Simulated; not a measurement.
# The valence band of MoTe2 as photoemission sees it, part 2 of 3

Aim: the valence spectrum of MoTe2 from He I to hard X-rays, and which orbitals make each feature.

DFT, PBEsol, plane-wave PAW, default files, scalar-relativistic (the session's first sound run).

So far. Step 2 (Self-consistent run, DOS and bands): At this level the gap is 0.69 eV on the path.

### Step 4. With a Hubbard U

This step: DFT, PBEsol+U, plane-wave PAW, default files, scalar-relativistic.

Semilocal functionals spread d and f electrons too much; a Hubbard U localises them.

Input file input.yaml:

```yaml
crystal:
  lattice:
    - [3.5182, 0.0, 0.0]
    - [-1.7591, 3.0468505756, 0.0]
    - [0.0, 0.0, 13.9736]
  atoms:
    - { symbol: Te, position: [0.6666666667, 0.3333333333, 0.379] }
    - { symbol: Te, position: [0.3333333333, 0.6666666667, 0.879] }
    - { symbol: Te, position: [0.6666666667, 0.3333333333, 0.121] }
    - { symbol: Te, position: [0.3333333333, 0.6666666667, 0.621] }
    - { symbol: Mo, position: [0.6666666667, 0.3333333333, 0.75] }
    - { symbol: Mo, position: [0.3333333333, 0.6666666667, 0.25] }
kpoints:
  mp_grid: { grid: [12, 12, 2] }
  band_path:
    path:
      - [[0.0, 0.0, 0.0], [0.5, 0.0, 0.0], [0.333333, 0.333333, 0.0], [0.0, 0.0, 0.0], [0.0, 0.0, 0.5], [0.5, 0.0, 0.5], [0.333333, 0.333333, 0.5], [0.0, 0.0, 0.5]]
      - [[0.5, 0.0, 0.5], [0.5, 0.0, 0.0]]
      - [[0.333333, 0.333333, 0.5], [0.333333, 0.333333, 0.0]]
    npoints: 10
scf:
  occupations: { method: fermi_dirac, width: 0.02 }
  n_extra_bands: 16
hamiltonian:
  xc: pbesol
  pseudopotentials: { kind: paw }
  hubbard: [{ species: Mo, l: d, u_eff: 4.4 }]
output:
  forces: true
  stress: true
  dos:
    projected: true
    de: 0.05
    e_range: [-30, 12]
    nscf_kmesh: { grid: [18, 18, 4] }
  fatbands: true
```

The run is started by

```bash
$ dft run input.yaml --threads 4 --pin off --max-ram 8192MiB --backend cpu --events-out ev --progress --plain --runs-dir out
```

Run time: 29 s. Hardware: 4 threads of Arm Neoverse V2, shared host; peak memory 1.2 GiB; 1.9 min of CPU time.

This step gave:

* free energy: -37391.8422 eV
* Fermi energy: 12.58 eV
* pressure: -1.640 GPa
* gap on the k-mesh: 0.7395 eV
* share of occupied states in no projected shell: 0.0107 of the occupied states in the window
* gap on the path: 0.668 eV
* least direct gap on the path: 0.9475 eV
* valence top on path: 0.0251 eV

Electronic bands along the path, in eV, zero at the valence-band maximum; v1 is the highest filled band, c1 the lowest empty one:

| point | v4 | v3 | v2 | v1 | c1 | c2 | c3 | c4 |
| --- | --- | --- | --- | --- | --- | --- | --- | --- |
| Γ | -0.91 | -0.91 | -0.21 | -0.06 | 3.00 | 3.00 | 3.13 | 3.13 |
| M | -1.01 | -1.00 | -0.51 | -0.22 | 1.28 | 1.34 | 1.39 | 1.76 |
| K | -1.73 | -1.73 | -0.32 | -0.07 | 0.88 | 0.88 | 1.23 | 2.28 |
| Γ | -0.91 | -0.91 | -0.21 | -0.06 | 3.00 | 3.00 | 3.13 | 3.13 |
| A | -0.93 | -0.93 | -0.10 | -0.10 | 3.03 | 3.03 | 3.03 | 3.03 |
| L | -0.99 | -0.99 | -0.37 | -0.37 | 1.30 | 1.30 | 1.60 | 1.60 |
| H | -1.90 | -1.90 | -0.22 | -0.22 | 0.89 | 0.89 | 1.71 | 1.71 |
| A | -0.93 | -0.93 | -0.10 | -0.10 | 3.03 | 3.03 | 3.03 | 3.03 |
| jump to L | -0.99 | -0.99 | -0.37 | -0.37 | 1.30 | 1.30 | 1.60 | 1.60 |
| M | -1.01 | -1.00 | -0.51 | -0.22 | 1.28 | 1.34 | 1.39 | 1.76 |
| jump to H | -1.90 | -1.90 | -0.22 | -0.22 | 0.89 | 0.89 | 1.71 | 1.71 |
| K | -1.73 | -1.73 | -0.32 | -0.07 | 0.88 | 0.88 | 1.23 | 2.28 |

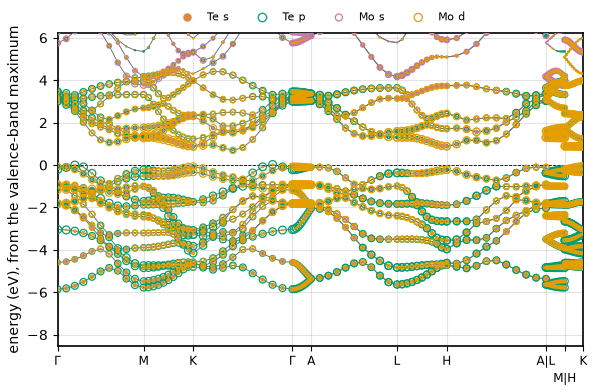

Electronic bands along the path; dots are coloured as in the legend, and their area grows with the weight.

The DOS has structure finer than the step of the table below, so its rows give means over 2 eV, whole bins alone (the curve runs from -14.4 to 6.99 eV). Peaks (eV: height): total -1.8: 9.46, -1.4: 9.07, -1.1: 9.18, 1.6: 11.2; Te 5p -4.7: 6.09, -3.2: 4.21, -1.8: 5.12, 3.3: 3.98; Mo 4d -1.4: 4.39, -1.1: 4.73, -0.5: 4.12, 1.6: 7.64; Te 5s -10.5: 6.10; Mo 5s -12.6: 0.358, 1.6: 0.345, 5.1: 0.613, 6.7: 0.626.

* holds the states left over by the projection beside any projected weight of its own. DOS against E, zero at the valence-band maximum; means over each step; values in states/eV/cell:

| E (eV) | total | Te 5p | Mo 4d | Te 5s | Mo 5s | Mo 5p* | Te 4d |
| --- | --- | --- | --- | --- | --- | --- | --- |
| -12 | 1.94 | 0.115 | 0.0748 | 1.48 | 0.253 | 0.0128 | 1.6e-4 |
| -10 | 2.06 | 0.0610 | 0.225 | 1.73 | 0.0322 | 0.0119 | 2.2e-4 |
| -8 | 0 | 0 | 0 | 0 | 0 | 0 | 0 |
| -6 | 0.800 | 0.571 | 0.136 | 0.0208 | 0.0635 | 0.00790 | 3.1e-4 |
| -4 | 4.72 | 3.08 | 1.25 | 0.183 | 0.140 | 0.0635 | 0.00229 |
| -2 | 6.28 | 3.22 | 2.75 | 0.145 | 0.0494 | 0.122 | 0.00347 |
| 0 | 2.43 | 1.02 | 1.30 | 0.0402 | 0.0244 | 0.0496 | 7.3e-4 |
| 2 | 5.49 | 1.98 | 3.08 | 0.127 | 0.0725 | 0.227 | 0.00220 |
| 4 | 2.89 | 1.26 | 0.888 | 0.0883 | 0.276 | 0.372 | 0.00107 |

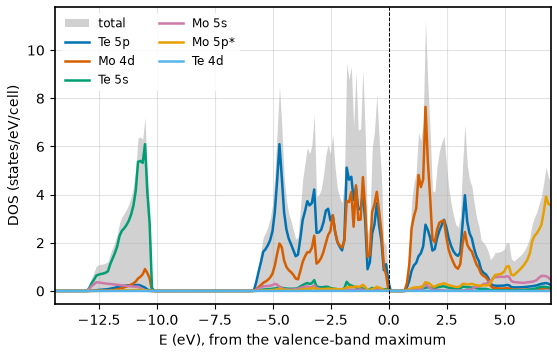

DOS against E.

This run's widths, added to any smearing of the DOS itself: Gaussian 0.1 eV, Lorentzian 0.05 eV plus 0.05 an eV of depth. The intensity by binding energy, zero at the valence-band maximum; values in % of the maximum within 13 eV:

| binding energy (eV) | 21.2 eV | 100 eV | 150 eV | 1486.7 eV | 9251.7 eV |
| --- | --- | --- | --- | --- | --- |
| 0 | 10.7 | 4.00 | 10.3 | 11.2 | 6.30 |
| 2 | 59.6 | 18.7 | 60.2 | 58.9 | 27.7 |
| 4 | 32.3 | 15.6 | 31.5 | 36.3 | 23.6 |
| 6 | 3.88 | 2.60 | 4.22 | 4.81 | 3.61 |
| 8 | 0.654 | 2.34 | 2.46 | 1.94 | 2.45 |
| 10 | 2.60 | 27.7 | 26.5 | 18.5 | 27.7 |
| 12 | - | 39.1 | 35.3 | 24.7 | 38.7 |
| 14 | - | 2.88 | 2.66 | 1.88 | 2.86 |

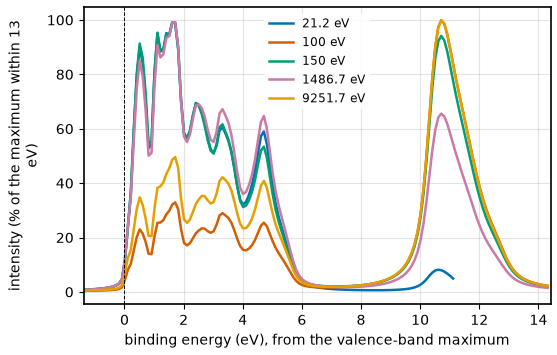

Intensity, plotted against binding energy.

Maxima picked by a test of local sharpness, so broad peaks and shoulders can be missing; peaks within 0.45 eV of a curve's cut are left out. Valence peaks, by row:

| photon energy (eV) | binding energy (eV) | height (% of the maximum within 13 eV) | main shell | its share (%) |
| --- | --- | --- | --- | --- |
| 21.2 | 10.64 | 8.168 | Mo 4d | 79.45 |
| 21.2 | 4.689 | 59.37 | Te 5p | 62.8 |
| 21.2 | 3.289 | 60.96 | Te 5p | 54.23 |
| 21.2 | 2.439 | 69.96 | Mo 4d | 59.35 |
| 21.2 | 1.639 | 100 | Mo 4d | 58.11 |
| 21.2 | 1.439 | 95.44 | Mo 4d | 59.94 |
| 21.2 | 1.089 | 95.25 | Mo 4d | 65.09 |
| 21.2 | 0.5388 | 90.59 | Mo 4d | 66.43 |
| 100 | 10.74 | 100 | Te 5s | 97.5 |
| 100 | 4.689 | 25.47 | Te 5p | 69.45 |
| 100 | 3.289 | 29.11 | Te 5p | 53.87 |
| 100 | 2.639 | 23.51 | Te 5p | 61.21 |
| 100 | 1.689 | 32.93 | Te 5p | 60.33 |
| 100 | 0.5388 | 23.15 | Te 5p | 62.07 |
| 150 | 10.69 | 94.13 | Te 5s | 90.03 |
| 150 | 4.689 | 53.74 | Mo 4d | 47.37 |
| 150 | 3.289 | 62.14 | Mo 4d | 51.71 |
| 150 | 2.439 | 69.74 | Mo 4d | 68.86 |
| 150 | 1.639 | 100 | Mo 4d | 67.2 |
| 150 | 1.439 | 95.06 | Mo 4d | 69.6 |
| 150 | 1.089 | 95.7 | Mo 4d | 74.93 |
| 150 | 0.5388 | 92.01 | Mo 4d | 75.65 |
| 1487 | 10.74 | 65.59 | Te 5s | 88.68 |
| 1487 | 4.689 | 65.02 | Te 5p | 68.51 |
| 1487 | 3.289 | 67.56 | Te 5p | 58.46 |
| 1487 | 2.439 | 69.2 | Te 5p | 48.97 |
| 1487 | 1.689 | 100 | Te 5p | 50.04 |
| 1487 | 1.439 | 93.85 | Te 5p | 48.5 |
| 1487 | 1.139 | 90.87 | Mo 4d | 51.91 |
| 1487 | 0.5388 | 85.58 | Mo 4d | 54.96 |
| 9252 | 10.74 | 100 | Te 5s | 97.4 |
| 9252 | 4.689 | 40.88 | Te 5p | 84.88 |
| 9252 | 3.289 | 42.29 | Te 5p | 72.75 |
| 9252 | 2.639 | 35.54 | Te 5p | 79.42 |
| 9252 | 1.689 | 49.68 | Te 5p | 78.45 |
| 9252 | 0.5388 | 34.97 | Te 5p | 80.63 |

Spectra as before, but with a recipe of its own (widths, and in some runs the light), which changes peak heights and what is resolved: Gaussian 0.1 eV, Lorentzian 0.05 eV plus 0.05 times the binding energy, linear light, analyser at 10°, Fermi edge at 300 K; some photon energies differ too.

The two runs compared:

| quantity | this run | base run | difference |
| --- | --- | --- | --- |
| gap on the path (eV) | 0.668 | 0.6851 | -0.0171 |
| least direct gap on the path (eV) | 0.9475 | 1.038 | -0.0905 |
| gap on the k-mesh (eV) | 0.73952 | 0.73700 | 0.00253 |

One result that differs is the least direct gap on the path, 0.948 eV against 1.04 eV.

### Step 5. With RPBE

This step: DFT, RPBE, plane-wave PAW, default files, scalar-relativistic.

The run is repeated with RPBE on the same cell, to see how much the levels hang on the functional.

input.yaml: that of step 4 with these lines changed.

```diff
@@ -24,5 +24,4 @@
 hamiltonian:
-  xc: pbesol
+  xc: rpbe
   pseudopotentials: { kind: paw }
-  hubbard: [{ species: Mo, l: d, u_eff: 4.4 }]
 output:
```

Run time: 26 s. Hardware: 4 threads; peak memory 0.8 GiB; 1.7 min of CPU time.

Numbers from this step:

| Quantity | Value |
| --- | --- |
| free energy | -37882.7014 eV |
| Fermi energy | 12.94 eV |
| pressure | 4.887 GPa |
| gap on the k-mesh | 0.7845 eV |
| share of occupied states in no projected shell | 0.0109 of the occupied states in the window |
| gap on the path | 0.7347 eV |
| least direct gap on the path | 1.044 eV |
| valence top on path | 0 eV |

Electronic bands along the path, in eV, zero at the valence-band maximum; v1 is the highest filled band, c1 the lowest empty one:

| point | v4 | v3 | v2 | v1 | c1 | c2 | c3 | c4 |
| --- | --- | --- | --- | --- | --- | --- | --- | --- |
| Γ | -1.01 | -1.01 | -0.33 | 0.00 | 2.91 | 2.91 | 3.04 | 3.04 |
| M | -1.01 | -0.95 | -0.60 | -0.31 | 1.27 | 1.33 | 1.48 | 1.80 |
| K | -1.84 | -1.84 | -0.29 | -0.06 | 0.99 | 0.99 | 1.19 | 2.18 |
| Γ | -1.01 | -1.01 | -0.33 | 0.00 | 2.91 | 2.91 | 3.04 | 3.04 |
| A | -1.03 | -1.03 | -0.08 | -0.08 | 2.95 | 2.95 | 2.95 | 2.95 |
| L | -0.96 | -0.96 | -0.46 | -0.46 | 1.30 | 1.30 | 1.66 | 1.66 |
| H | -2.00 | -2.00 | -0.20 | -0.20 | 0.99 | 0.99 | 1.65 | 1.65 |
| A | -1.03 | -1.03 | -0.08 | -0.08 | 2.95 | 2.95 | 2.95 | 2.95 |
| jump to L | -0.96 | -0.96 | -0.46 | -0.46 | 1.30 | 1.30 | 1.66 | 1.66 |
| M | -1.01 | -0.95 | -0.60 | -0.31 | 1.27 | 1.33 | 1.48 | 1.80 |
| jump to H | -2.00 | -2.00 | -0.20 | -0.20 | 0.99 | 0.99 | 1.65 | 1.65 |
| K | -1.84 | -1.84 | -0.29 | -0.06 | 0.99 | 0.99 | 1.19 | 2.18 |

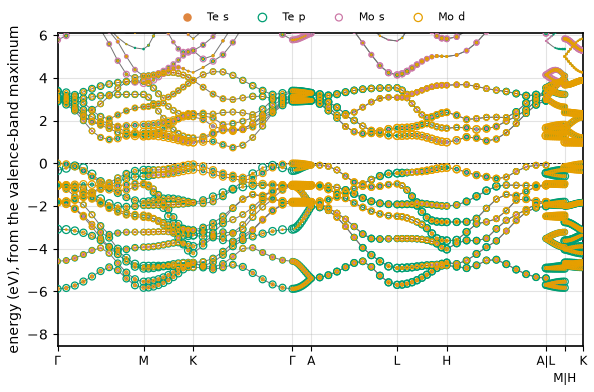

Electronic bands along the path; dots are coloured as in the legend, and their area grows with the weight.

The DOS has structure finer than the step of the table below, so its rows give means over 1 eV, whole bins alone (the curve runs from -14.5 to 6.89 eV). Peaks (eV: height): total -4.8: 8.42, -1.9: 8.97, -1.4: 8.50, 1.6: 11.4; Te 5p -4.8: 6.08, -3.3: 4.17, -1.9: 5.01, 3.2: 4.08; Mo 4d -1.4: 3.98, -1.0: 4.28, -0.5: 4.09, 1.6: 7.94; Te 5s -10.6: 5.53; Mo 5s -12.6: 0.355, 1.6: 0.333, 5.1: 0.627, 6.7: 0.650.

* holds the states left over by the projection beside any projected weight of its own. The DOS by E, zero at the valence-band maximum; means over each step; values in states/eV/cell:

| E (eV) | total | Te 5p | Mo 4d | Te 5s | Mo 5s | Mo 5p* | Te 4d |
| --- | --- | --- | --- | --- | --- | --- | --- |
| -14 | 0 | 0 | 0 | 0 | 0 | 0 | 0 |
| -13 | 0.390 | 0.0108 | 0.00267 | 0.242 | 0.134 | 5.4e-4 | 1.2e-5 |
| -12 | 1.84 | 0.112 | 0.0439 | 1.38 | 0.287 | 0.0118 | 1.5e-4 |
| -11 | 4.86 | 0.221 | 0.412 | 4.03 | 0.162 | 0.0349 | 5.5e-4 |
| -10 | 0.915 | 0.0105 | 0.137 | 0.764 | 8.1e-4 | 0.00213 | 6.2e-5 |
| -9 | 0 | 0 | 0 | 0 | 0 | 0 | 0 |
| -8 | 0 | 0 | 0 | 0 | 0 | 0 | 0 |
| -7 | 0 | 0 | 0 | 0 | 0 | 0 | 0 |
| -6 | 0.362 | 0.266 | 0.0505 | 0.00898 | 0.0327 | 0.00318 | 8.8e-5 |
| -5 | 4.55 | 3.21 | 0.981 | 0.104 | 0.197 | 0.0502 | 0.00184 |
| -4 | 3.70 | 2.43 | 0.933 | 0.175 | 0.108 | 0.0509 | 0.00167 |
| -3 | 5.42 | 3.19 | 1.82 | 0.220 | 0.103 | 0.0887 | 0.00298 |
| -2 | 6.13 | 3.22 | 2.61 | 0.157 | 0.0371 | 0.108 | 0.00317 |
| -1 | 6.07 | 2.70 | 3.10 | 0.0826 | 0.0413 | 0.138 | 0.00273 |
| 0 | 1.77 | 0.716 | 0.966 | 0.0284 | 0.0197 | 0.0357 | 4.1e-4 |
| 1 | 3.27 | 0.779 | 2.29 | 0.0571 | 0.0493 | 0.0946 | 0.00114 |
| 2 | 6.76 | 2.48 | 3.76 | 0.155 | 0.0946 | 0.275 | 0.00274 |
| 3 | 4.25 | 2.29 | 1.58 | 0.133 | 0.0214 | 0.224 | 0.00160 |
| 4 | 2.20 | 0.891 | 0.694 | 0.0830 | 0.267 | 0.267 | 7.4e-4 |
| 5 | 1.60 | 0.194 | 0.0851 | 0.0238 | 0.522 | 0.772 | 6.5e-4 |
| 6 | 2.30 | 0.186 | 0.0554 | 0.0615 | 0.393 | 1.61 | 3.9e-4 |

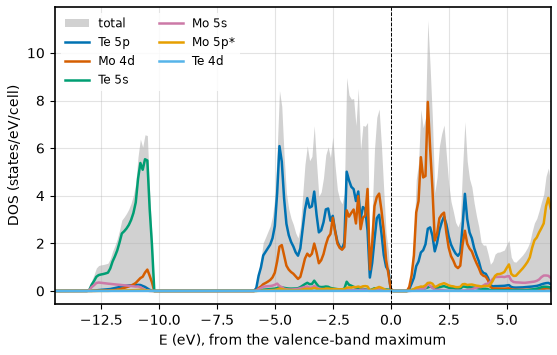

DOS, plotted against E.

Maxima picked by a test of local sharpness, so broad peaks and shoulders can be missing; peaks within 0.45 eV of a curve's cut are left out. Valence peaks, by row:

| photon energy (eV) | binding energy (eV) | height (% of the maximum within 13 eV) | main shell | its share (%) |
| --- | --- | --- | --- | --- |
| 21.2 | 10.64 | 9.856 | Mo 4d | 87.89 |
| 21.2 | 4.736 | 52.34 | Mo 4d | 55.12 |
| 21.2 | 3.336 | 55.85 | Mo 4d | 62.87 |
| 21.2 | 2.536 | 71.49 | Mo 4d | 74.98 |
| 21.2 | 1.686 | 94.74 | Mo 4d | 73.31 |
| 21.2 | 1.486 | 96 | Mo 4d | 75.22 |
| 21.2 | 1.086 | 91.38 | Mo 4d | 79.89 |
| 21.2 | 0.5359 | 100 | Mo 4d | 82.44 |
| 150 | 10.74 | 50.95 | Te 5s | 80.59 |
| 150 | 4.736 | 54.11 | Mo 4d | 52.4 |
| 150 | 3.336 | 59.51 | Mo 4d | 57.99 |
| 150 | 2.536 | 72.44 | Mo 4d | 72.72 |
| 150 | 1.686 | 96.24 | Mo 4d | 70.92 |
| 150 | 1.486 | 96.75 | Mo 4d | 73.34 |
| 150 | 1.086 | 91.28 | Mo 4d | 78.59 |
| 150 | 0.5359 | 100 | Mo 4d | 81.02 |
| 1487 | 10.74 | 59.6 | Te 5s | 86.02 |
| 1487 | 4.736 | 67.36 | Te 5p | 65.58 |
| 1487 | 3.336 | 69.04 | Te 5p | 56.36 |
| 1487 | 2.536 | 73.71 | Mo 4d | 50.68 |
| 1487 | 1.736 | 100 | Te 5p | 47.96 |
| 1487 | 1.486 | 98.02 | Mo 4d | 51.34 |
| 1487 | 1.136 | 88.61 | Mo 4d | 56.04 |
| 1487 | 0.5359 | 92.49 | Mo 4d | 62.12 |
| 5950 | 10.79 | 100 | Te 5s | 95.37 |
| 5950 | 4.736 | 65.41 | Te 5p | 84.55 |
| 5950 | 3.336 | 64.55 | Te 5p | 75.47 |
| 5950 | 2.736 | 58.48 | Te 5p | 77.17 |
| 5950 | 1.786 | 78.75 | Te 5p | 76.21 |
| 5950 | 0.5359 | 58.52 | Te 5p | 70.5 |
| 9252 | 10.79 | 100 | Te 5s | 96.64 |
| 9252 | 4.736 | 51.73 | Te 5p | 85.58 |
| 9252 | 3.336 | 51.67 | Te 5p | 75.48 |
| 9252 | 2.736 | 45.34 | Te 5p | 79.67 |
| 9252 | 1.786 | 60.66 | Te 5p | 79.19 |
| 9252 | 0.5359 | 42.78 | Te 5p | 77.2 |

Spectra as before, but with a recipe of its own (widths, and in some runs the light), which changes peak heights and what is resolved: Gaussian 0.15 eV, Lorentzian 0.05 eV plus 0.05 times the binding energy, unpolarised light, analyser at 54.7°, Fermi edge at 300 K; some photon energies differ too.

The two runs compared:

| quantity | this run | base run | difference |
| --- | --- | --- | --- |
| gap on the path (eV) | 0.7347 | 0.6851 | 0.0496 |
| least direct gap on the path (eV) | 1.0436 | 1.038 | 0.00560 |
| gap on the k-mesh (eV) | 0.78446 | 0.73700 | 0.0475 |

The two runs differ clearly in the gap on the path: 0.735 eV against 0.685 eV.

At this level the gap is 0.73 eV on the path.

### Step 6. With r²SCAN

This step: DFT, r2SCAN, plane-wave PAW, default files, scalar-relativistic.

The run is repeated with r²SCAN on the same cell, to see how much the levels hang on the functional.

input.yaml: that of step 5 with these lines changed.

```diff
@@ -24,3 +24,3 @@
 hamiltonian:
-  xc: rpbe
+  xc: r2scan
   pseudopotentials: { kind: paw }
```

Elapsed: 45 s, on 4 threads; peak memory 1.1 GiB; 3 min of CPU time.

Numbers from this step:

```
free energy                                    : -37916.2261 eV
Fermi energy                                   : 12.80 eV
pressure                                       : 2.237 GPa
gap on the k-mesh                              : 0.8711 eV
share of occupied states in no projected shell : 0.0108 of the occupied states in the window
gap on the path                                : 0.8207 eV
least direct gap on the path                   : 1.126 eV
```

The electronic bands at the labelled points (eV, zero at the valence-band maximum; v1 is the highest filled band, c1 the lowest empty one):

| point | v4 | v3 | v2 | v1 | c1 | c2 | c3 | c4 |
| --- | --- | --- | --- | --- | --- | --- | --- | --- |
| Γ | -1.10 | -1.07 | -0.42 | 0.00 | 3.02 | 3.02 | 3.15 | 3.15 |
| M | -1.05 | -1.00 | -0.71 | -0.41 | 1.35 | 1.42 | 1.58 | 1.91 |
| K | -1.99 | -1.99 | -0.29 | -0.07 | 1.06 | 1.06 | 1.28 | 2.30 |
| Γ | -1.10 | -1.07 | -0.42 | 0.00 | 3.02 | 3.02 | 3.15 | 3.15 |
| A | -1.12 | -1.12 | -0.10 | -0.10 | 3.06 | 3.06 | 3.06 | 3.06 |
| L | -1.01 | -1.01 | -0.56 | -0.56 | 1.38 | 1.38 | 1.76 | 1.76 |
| H | -2.15 | -2.15 | -0.20 | -0.20 | 1.07 | 1.07 | 1.75 | 1.75 |
| A | -1.12 | -1.12 | -0.10 | -0.10 | 3.06 | 3.06 | 3.06 | 3.06 |
| jump to L | -1.01 | -1.01 | -0.56 | -0.56 | 1.38 | 1.38 | 1.76 | 1.76 |
| M | -1.05 | -1.00 | -0.71 | -0.41 | 1.35 | 1.42 | 1.58 | 1.91 |
| jump to H | -2.15 | -2.15 | -0.20 | -0.20 | 1.07 | 1.07 | 1.75 | 1.75 |
| K | -1.99 | -1.99 | -0.29 | -0.07 | 1.06 | 1.06 | 1.28 | 2.30 |

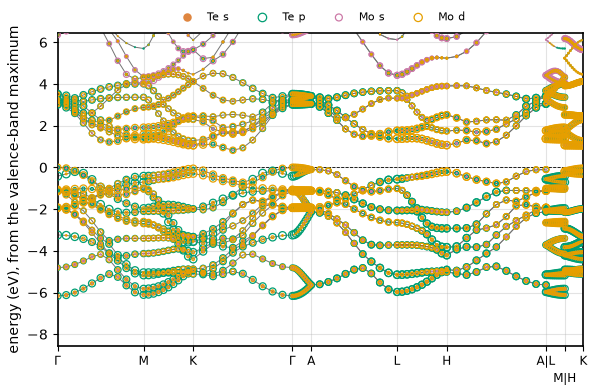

Electronic bands along the path; dots are coloured as in the legend, and their area grows with the weight.

Side by side:

| quantity | this run | base run | difference |
| --- | --- | --- | --- |
| gap on the path (eV) | 0.8207 | 0.6851 | 0.136 |
| least direct gap on the path (eV) | 1.1261 | 1.038 | 0.0881 |
| gap on the k-mesh (eV) | 0.87105 | 0.73700 | 0.134 |

The two runs differ clearly in the gap on the path: 0.821 eV against 0.685 eV.

At this level the gap is 0.82 eV on the path.

[end of part 2 of 3]

[Logs are printed without paths, hosts, clocks, repeated set-up lines and the standing remarks that a program may print on its own settings, such as how far it seeks lower states.]

[Hosts, paths, dates, database ids (printed as entryN), source tags and the programs' standing remarks are cut or masked in the printed files.]

[Maps of the electrostatic potential energy from the program leave out the sawtooth potential of an applied field or a dipole correction, so their vacuum need not be flat; work functions include it.]

[Peak lists hold at most the 14 tallest peaks of each spectrum; further lines can be left out.]
